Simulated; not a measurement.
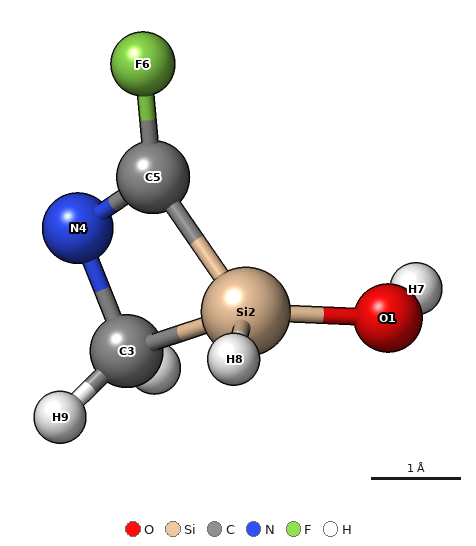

The input geometry (ball-and-stick view, seen at a tilt; atoms are numbered from 1 in the order of the input).

## Run report: C$_{2}$H$_{4}$FNOSi, molecular dynamics

C$_{2}$H$_{4}$FNOSi, computed with RKS PBE-d4/6-31G*.

The geometry comes from this level: PBE0-D4/def2-TZVP. Figures and captions count atoms from 1; the log counts them from 0 in places.

**Input file**
```yaml
crystal:
  periodic: [false, false, false]
  atoms:
    - {symbol: O, position_ang: [-0.160348, -2.104964, -0.499166]}
    - {symbol: Si, position_ang: [0.463405, -0.596307, -0.405671]}
    - {symbol: C, position_ang: [0.284598, 0.516541, 1.110204]}
    - {symbol: N, position_ang: [-0.409562, 1.532312, 0.261288]}
    - {symbol: C, position_ang: [-0.525998, 0.936469, -0.852834]}
    - {symbol: F, position_ang: [-1.131058, 1.502667, -1.881533]}
    - {symbol: H, position_ang: [-1.046334, -2.258616, -0.166986]}
    - {symbol: H, position_ang: [1.799276, -0.692892, -1.036333]}
    - {symbol: H, position_ang: [1.184552, 0.936227, 1.563061]}
    - {symbol: H, position_ang: [-0.375231, 0.177463, 1.910869]}
basis:
  gaussian: {orbitals: "6-31G*"}
hamiltonian: {xc: {name: PBE}, dispersion: d4}
md: {timestep: 1 fs, n_steps: 20, ensemble: nve, temperature: 1500, initial_velocities: maxwell_boltzmann, seed: 19}
```

Run as:
```bash
dft run in.yaml --threads 4 --pin off --events-out ev --progress --plain --max-ram 10444MiB
```

**Output**
```
Functional definition: PBE
  name "PBE"
  cite "Perdew, Burke & Ernzerhof, Phys. Rev. Lett. 77, 3865 (1996) doi:10.1103/PhysRevLett.77.3865"
  parent pbe
  parameter kappa = 0.804
  parameter beta = 0.06672455060314922
  exchange = pbe_x(kappa = kappa, mu = beta*pi^2/3)
  correlation = pbe_c(beta = beta)
1147 factors; their error is unknown
mean field evaluation 1: about -16245.4936 eV, gradient 7.4e1 eV
mean field evaluation 2: about -16205.9301 eV, gradient 1.5e2 eV
mean field evaluation 4: about -16256.2307 eV, gradient 1.4e1 eV
mean field evaluation 8: about -16256.6247 eV, gradient 1.5e-1 eV
mean field evaluation 16: about -16256.5225 eV, gradient 4.0e-4 eV
mean field -16256.52245604 eV, -597.4161811929 hartree, gradient 4.9e-5 eV, S^2 0.000000; 0 other end points of the search recorded, 0 dependent functions left out
the calculation of the forces begins
reference -16256.52248527 eV, -597.4161822669 hartree; 27, 27 occupied and 75, 75 virtual orbitals, 1147 factors
md step     0: t =     0.00 fs  T =  1500.0 K  F+E_penalty+E_count = -16256.74367192 eV  E_kin = 1.551120 eV  conserved = -16255.19255193 eV  (31 SCF iters)
these checks for a lower state are left out or cut short: starts, cluster_reference, orbital_swaps, neighbouring_geometries, increment
1147 factors; their error is unknown
mean field -16256.42770883 eV, -597.4126992972 hartree, gradient 2.0e-5 eV, S^2 0.000000; 0 other end points of the search recorded, 0 dependent functions left out
[... from here on the field's lines of each further geometry are left out, up to the last ...]
md step     1: t =     1.00 fs  T =  1412.9 K  F+E_penalty+E_count = -16256.64867155 eV  E_kin = 1.461050 eV  conserved = -16255.18762130 eV  (32 SCF iters, 5 dispersion substeps)
md step     2: t =     2.00 fs  T =  1258.6 K  F+E_penalty+E_count = -16256.48217949 eV  E_kin = 1.301453 eV  conserved = -16255.18072657 eV  (32 SCF iters, 5 dispersion substeps)
md step     3: t =     3.00 fs  T =  1121.1 K  F+E_penalty+E_count = -16256.34083837 eV  E_kin = 1.159280 eV  conserved = -16255.18155807 eV  (32 SCF iters, 5 dispersion substeps)
md step     4: t =     4.00 fs  T =  1004.6 K  F+E_penalty+E_count = -16256.22230702 eV  E_kin = 1.038831 eV  conserved = -16255.18347629 eV  (32 SCF iters, 5 dispersion substeps)
md step     5: t =     5.00 fs  T =   888.4 K  F+E_penalty+E_count = -16256.10002739 eV  E_kin = 0.918686 eV  conserved = -16255.18134096 eV  (31 SCF iters, 5 dispersion substeps)
md step     6: t =     6.00 fs  T =   793.1 K  F+E_penalty+E_count = -16255.99885886 eV  E_kin = 0.820148 eV  conserved = -16255.17871099 eV  (32 SCF iters, 5 dispersion substeps)
md step     7: t =     7.00 fs  T =   752.5 K  F+E_penalty+E_count = -16255.95589418 eV  E_kin = 0.778179 eV  conserved = -16255.17771557 eV  (32 SCF iters, 5 dispersion substeps)
md step     8: t =     8.00 fs  T =   780.2 K  F+E_penalty+E_count = -16255.98561813 eV  E_kin = 0.806786 eV  conserved = -16255.17883221 eV  (32 SCF iters, 5 dispersion substeps)
md step     9: t =     9.00 fs  T =   856.2 K  F+E_penalty+E_count = -16256.06826109 eV  E_kin = 0.885402 eV  conserved = -16255.18285909 eV  (32 SCF iters, 5 dispersion substeps)
md step    10: t =    10.00 fs  T =   922.5 K  F+E_penalty+E_count = -16256.14182939 eV  E_kin = 0.953954 eV  conserved = -16255.18787522 eV  (33 SCF iters, 5 dispersion substeps)
md step    11: t =    11.00 fs  T =   914.5 K  F+E_penalty+E_count = -16256.13455362 eV  E_kin = 0.945662 eV  conserved = -16255.18889211 eV  (32 SCF iters, 5 dispersion substeps)
md step    12: t =    12.00 fs  T =   826.9 K  F+E_penalty+E_count = -16256.03828267 eV  E_kin = 0.855082 eV  conserved = -16255.18320077 eV  (32 SCF iters, 5 dispersion substeps)
md step    13: t =    13.00 fs  T =   734.9 K  F+E_penalty+E_count = -16255.93825842 eV  E_kin = 0.759946 eV  conserved = -16255.17831252 eV  (33 SCF iters, 5 dispersion substeps)
md step    14: t =    14.00 fs  T =   694.3 K  F+E_penalty+E_count = -16255.90080693 eV  E_kin = 0.717917 eV  conserved = -16255.18289015 eV  (34 SCF iters, 5 dispersion substeps)
md step    15: t =    15.00 fs  T =   654.8 K  F+E_penalty+E_count = -16255.86468212 eV  E_kin = 0.677166 eV  conserved = -16255.18751614 eV  (34 SCF iters, 5 dispersion substeps)
md step    16: t =    16.00 fs  T =   556.6 K  F+E_penalty+E_count = -16255.76045459 eV  E_kin = 0.575540 eV  conserved = -16255.18491499 eV  (34 SCF iters, 5 dispersion substeps)
md step    17: t =    17.00 fs  T =   424.8 K  F+E_penalty+E_count = -16255.61882812 eV  E_kin = 0.439309 eV  conserved = -16255.17951874 eV  (35 SCF iters, 5 dispersion substeps)
md step    18: t =    18.00 fs  T =   329.5 K  F+E_penalty+E_count = -16255.51747944 eV  E_kin = 0.340736 eV  conserved = -16255.17674375 eV  (54 SCF iters, 5 dispersion substeps)
md step    19: t =    19.00 fs  T =   311.1 K  F+E_penalty+E_count = -16255.49942024 eV  E_kin = 0.321683 eV  conserved = -16255.17773769 eV  (35 SCF iters, 5 dispersion substeps)
the calculation of the forces begins
reference -16255.33086014 eV, -597.3723908511 hartree; 27, 27 occupied and 75, 75 virtual orbitals, 1147 factors
1147 factors; their error is unknown
mean field evaluation 192: about -16255.3305 eV, gradient 3.8e-1 eV
mean field -16255.33083118 eV, -597.3723897869 hartree, gradient 9.4e-6 eV, S^2 0.000000; 1 other end points of the search recorded, 0 dependent functions left out
the calculation of the forces begins
reference -16255.33086014 eV, -597.3723908511 hartree; 27, 27 occupied and 75, 75 virtual orbitals, 1147 factors
md step    20: t =    20.00 fs  T =   357.7 K  F+E_penalty+E_count = -16255.55076655 eV  E_kin = 0.369912 eV  conserved = -16255.18085412 eV  (56 SCF iters, 5 dispersion substeps)
```

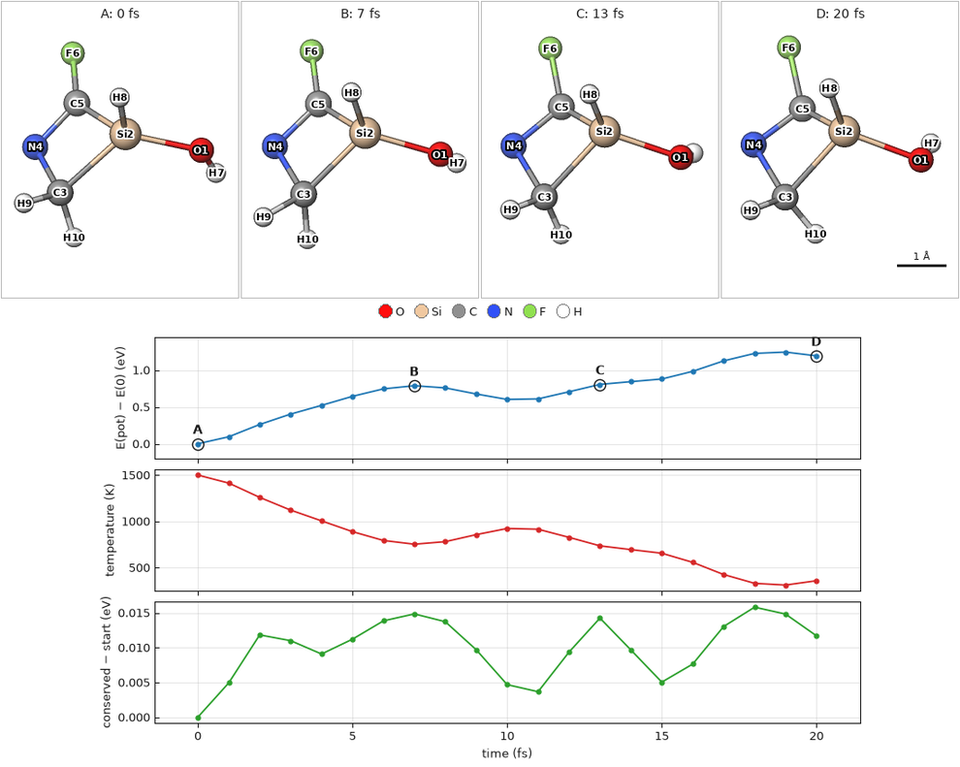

Frames of the molecular dynamics (ball-and-stick, seen at a tilt) above the curves, on which the letters mark them. The trajectory kept here has 21 frames over 20 fs. The temperature starts at 1500 K, ranges from 311 to 1500 K and averages 612 K over the second half. The potential energy ends 1.193 eV above its first value. The conserved quantity stays within 0.016 eV. After an unweighted best fit of the last frame on the first, the root-mean-square displacement is 0.24 Å, and O1 has moved furthest (0.46 Å).

```
Total energy: -16255.55079551 eV, -597.3804733268 hartree
Atom 0 at    -0.140854    -2.157945    -0.305927 Å, force     0.043916     1.101041    -1.039160 eV/Å
Atom 1 at     0.505657    -0.570660    -0.457573 Å, force     0.109413    -0.787821     0.731329 eV/Å
Atom 2 at     0.224542     0.402169     1.169547 Å, force     2.125327     0.323448    -1.267042 eV/Å
Atom 3 at    -0.273422     1.537908     0.231286 Å, force    -1.146867    -0.833778     0.516777 eV/Å
Atom 4 at    -0.718553     0.855067    -0.779282 Å, force     0.735057     2.437028    -2.734062 eV/Å
Atom 5 at    -1.151073     1.632788    -1.986871 Å, force     0.660410    -1.940615     2.829241 eV/Å
Atom 6 at    -1.011190    -1.989170    -0.747896 Å, force     0.068070    -0.708929     0.202544 eV/Å
Atom 7 at     1.903510    -0.453378    -1.171574 Å, force    -1.126379    -0.109994     0.371046 eV/Å
Atom 8 at     1.197032     0.747248     1.672453 Å, force    -1.627027    -0.409097    -0.004245 eV/Å
Atom 9 at    -0.518226    -0.213627     1.715367 Å, force     0.158079     0.928717     0.393570 eV/Å
Dipole moment:     0.095571    -0.363668     0.103180 e Å
```

**Trajectory as extended XYZ (Å, eV, eV/Å), 10 of the 21 frames kept, from step=0 to step=20**
```
10
Properties=species:S:1:pos:R:3:forces:R:3 step=0 time_fs=0.0 energy=-16256.74367 temperature=1500.0
O    -0.1603   -2.1050   -0.4992    0.4503  -1.0002  -0.3995
Si    0.4634   -0.5963   -0.4057    0.2245   0.4155  -0.1326
C     0.2846    0.5165    1.1102    0.0356  -0.0001   0.0941
N    -0.4096    1.5323    0.2613   -0.0423   1.0750   1.1482
C    -0.5260    0.9365   -0.8528    0.0801  -0.7112  -0.6415
F    -1.1311    1.5027   -1.8815   -0.3863   0.3168  -0.7180
H    -1.0463   -2.2586   -0.1670   -0.7451  -0.0707   0.2912
H     1.7993   -0.6929   -1.0363    0.2824  -0.0559  -0.1240
H     1.1846    0.9362    1.5631    0.3129   0.1402   0.1840
H    -0.3752    0.1775    1.9109   -0.2120  -0.1093   0.2981
10
Properties=species:S:1:pos:R:3:forces:R:3 step=2 time_fs=2.0 energy=-16256.48218 temperature=1258.6
O    -0.1590   -2.1017   -0.4756   -0.3118  -1.3581  -0.1797
Si    0.4748   -0.5978   -0.4112    0.1914   0.8778  -0.5415
C     0.2905    0.4885    1.1131   -1.9083  -0.0934  -0.7937
N    -0.3919    1.5246    0.2544    0.0661   1.4873   1.5681
C    -0.5808    0.9511   -0.8554    1.5021  -2.3625   0.1349
F    -1.1266    1.5109   -1.8892   -0.9763   0.9622  -1.3470
H    -1.0946   -2.2516   -0.2276    0.2874   0.2058  -0.0174
H     1.8628   -0.6349   -1.0713   -0.5623  -0.1350   0.2970
H     1.0846    0.8885    1.6456    2.4326   1.1419   0.7237
H    -0.3771    0.2609    1.9390   -0.7208  -0.7260   0.1554
10
Properties=species:S:1:pos:R:3:forces:R:3 step=4 time_fs=4.0 energy=-16256.22231 temperature=1004.6
O    -0.1583   -2.1016   -0.4525   -0.8608  -1.4817  -0.1375
Si    0.4864   -0.5981   -0.4175   -0.1019   1.0335  -0.7569
C     0.2910    0.4605    1.1142   -1.2218   1.1496   0.9406
N    -0.3741    1.5209    0.2518    0.0754   1.4795   1.2818
C    -0.6308    0.9584   -0.8575    2.5258  -3.1504   1.1490
F    -1.1240    1.5210   -1.8995   -1.2841   1.3866  -1.7046
H    -1.1326   -2.2370   -0.2881    1.0845   0.3740  -0.1155
H     1.9060   -0.5820   -1.0953   -0.9836  -0.2266   0.5161
H     1.0678    0.8793    1.7500    1.1955   0.4288  -0.5799
H    -0.4045    0.3174    1.9714   -0.4290  -0.9932  -0.5932
10
Properties=species:S:1:pos:R:3:forces:R:3 step=7 time_fs=7.0 energy=-16255.95589 temperature=752.5
O    -0.1602   -2.1079   -0.4187    0.7346  -0.9320  -0.3802
Si    0.5032   -0.5960   -0.4287   -1.0734   0.8396  -0.4447
C     0.2852    0.4266    1.1230   -0.1516   2.4890   2.6086
N    -0.3471    1.5227    0.2537   -0.1736   0.9153   0.1773
C    -0.6903    0.9507   -0.8532    3.1398  -2.6503   1.7706
F    -1.1250    1.5414   -1.9212   -1.0429   1.1683  -1.0418
H    -1.1243   -2.1905   -0.3848   -0.2258   0.1788   0.0495
H     1.9018   -0.5197   -1.0953   -0.7543  -0.2987   0.3885
H     1.1095    0.8853    1.8496   -0.7036  -0.6499  -2.0593
H    -0.4690    0.3305    1.9722    0.2506  -1.0600  -1.0685
10
Properties=species:S:1:pos:R:3:forces:R:3 step=9 time_fs=9.0 energy=-16256.06826 temperature=856.2
O    -0.1601   -2.1151   -0.3972    1.2990  -0.5789  -0.4016
Si    0.5128   -0.5930   -0.4370   -2.1054   0.6414   0.3040
C     0.2804    0.4134    1.1386    0.0567   2.2588   1.3710
N    -0.3296    1.5273    0.2560   -0.4462   0.3967  -0.5235
C    -0.7176    0.9346   -0.8435    3.0860  -1.5453   1.3491
F    -1.1284    1.5580   -1.9385   -0.6149   0.5241   0.0274
H    -1.1183   -2.1493   -0.4482   -0.6882   0.1018  -0.0120
H     1.8618   -0.4921   -1.0761   -0.0209  -0.2619  -0.0102
H     1.1134    0.8638    1.8251   -0.7149  -0.5755  -1.5933
H    -0.5042    0.2888    1.9243    0.1490  -0.9611  -0.5108
10
Properties=species:S:1:pos:R:3:forces:R:3 step=11 time_fs=11.0 energy=-16256.13455 temperature=914.5
O    -0.1572   -2.1238   -0.3767    0.1301  -0.2762  -0.5936
Si    0.5195   -0.5893   -0.4449   -3.1290   0.4141   1.2003
C     0.2755    0.4073    1.1583   -0.6456   1.2013  -1.2493
N    -0.3133    1.5329    0.2570   -0.7353  -0.1401  -0.9746
C    -0.7350    0.9136   -0.8296    2.8520  -0.2499   0.6045
F    -1.1330    1.5757   -1.9558   -0.1986  -0.2377   1.1163
H    -1.1338   -2.1041   -0.5115    0.5002   0.0245   0.0842
H     1.8215   -0.4742   -1.0576    0.8785  -0.1607  -0.5085
H     1.0930    0.8221    1.7424    0.5250   0.1980   0.0328
H    -0.5345    0.2104    1.8574   -0.1774  -0.7732   0.2881
10
Properties=species:S:1:pos:R:3:forces:R:3 step=13 time_fs=13.0 energy=-16255.93826 temperature=734.9
O    -0.1538   -2.1331   -0.3577   -0.5437   0.1479  -0.8645
Si    0.5220   -0.5849   -0.4512   -3.2604   0.1384   1.6539
C     0.2684    0.4049    1.1741   -2.0899   0.0104  -3.1284
N    -0.2991    1.5382    0.2553   -0.9936  -0.6442  -1.1000
C    -0.7432    0.8918   -0.8137    2.5108   0.9436  -0.2018
F    -1.1380    1.5929   -1.9708    0.1233  -0.9163   1.9482
H    -1.1321   -2.0585   -0.5714    1.1123  -0.1891   0.2623
H     1.8131   -0.4626   -1.0577    1.0884  -0.0879  -0.6806
H     1.0940    0.7882    1.6614    1.9083   0.9335   1.5813
H    -0.5697    0.1031    1.8001    0.1445  -0.3363   0.5296
10
Properties=species:S:1:pos:R:3:forces:R:3 step=16 time_fs=16.0 energy=-16255.76045 temperature=556.6
O    -0.1505   -2.1461   -0.3329    0.6939   0.6218  -0.7004
Si    0.5179   -0.5781   -0.4565   -1.5423  -0.2796   1.3110
C     0.2473    0.4021    1.1806    0.3665   0.3779  -1.7580
N    -0.2830    1.5425    0.2474   -1.2474  -1.1134  -0.6916
C    -0.7410    0.8656   -0.7918    1.8226   2.1776  -1.3632
F    -1.1450    1.6149   -1.9857    0.4397  -1.6094   2.6297
H    -1.0637   -2.0054   -0.6447   -0.3467  -0.3877  -0.0395
H     1.8660   -0.4520   -1.1012   -0.1712  -0.1173  -0.1369
H     1.1977    0.7883    1.6377   -1.0969  -0.3619   0.5044
H    -0.6017   -0.0726    1.7481    1.0818   0.6920   0.2446
10
Properties=species:S:1:pos:R:3:forces:R:3 step=18 time_fs=18.0 energy=-16255.51748 temperature=329.5
O    -0.1468   -2.1530   -0.3187    1.0538   0.8206  -0.5799
Si    0.5121   -0.5740   -0.4577   -0.4225  -0.5412   0.9728
C     0.2332    0.4014    1.1770    1.7913   0.4535  -1.1503
N    -0.2765    1.5417    0.2395   -1.2591  -1.1054  -0.1364
C    -0.7318    0.8564   -0.7822    1.2808   2.5046  -2.0889
F    -1.1486    1.6257   -1.9891    0.5712  -1.8503   2.8044
H    -1.0230   -1.9879   -0.6928   -0.8604  -0.4789  -0.2304
H     1.9014   -0.4502   -1.1404   -0.9023  -0.1315   0.2243
H     1.2375    0.7810    1.6551   -2.1958  -0.7335  -0.0385
H    -0.5772   -0.1628    1.7272    0.9431   1.0622   0.2228
10
Properties=species:S:1:pos:R:3:forces:R:3 step=20 time_fs=20.0 energy=-16255.55077 temperature=357.7
O    -0.1409   -2.1579   -0.3059    0.0439   1.1010  -1.0392
Si    0.5057   -0.5707   -0.4576    0.1094  -0.7878   0.7313
C     0.2245    0.4022    1.1695    2.1253   0.3234  -1.2670
N    -0.2734    1.5379    0.2313   -1.1469  -0.8338   0.5168
C    -0.7186    0.8551   -0.7793    0.7351   2.4370  -2.7341
F    -1.1511    1.6328   -1.9869    0.6604  -1.9406   2.8292
H    -1.0112   -1.9892   -0.7479    0.0681  -0.7089   0.2025
H     1.9035   -0.4534   -1.1716   -1.1264  -0.1100   0.3710
H     1.1970    0.7472    1.6725   -1.6270  -0.4091  -0.0042
H    -0.5182   -0.2136    1.7154    0.1581   0.9287   0.3936
```

**Results in brief**

- outcome: finished
- mean temperature over the second half: 612 K
- trajectory: 20 steps, 20 fs
- ensemble: nve
- temperature in the input: 1500 K
- time step: 1 fs
- potential energy (last step): −16255.5508 eV
- mean-field energy (last step): −16255.3309 eV
- dispersion energy (last step): −0.2199 eV
- SCF solution under orbital rotations (last step): stable
- largest force (length of the vector) (last step): 3.736 eV/Å
- dipole moment (last step): 1.87 D
- hardware: 4 threads of Arm Neoverse V2, 23 GiB of memory available, shared host
- wall time: 22 s (CPU time 80 s)
- peak memory: 0.2 GiB

So short a trajectory is not equilibrated.
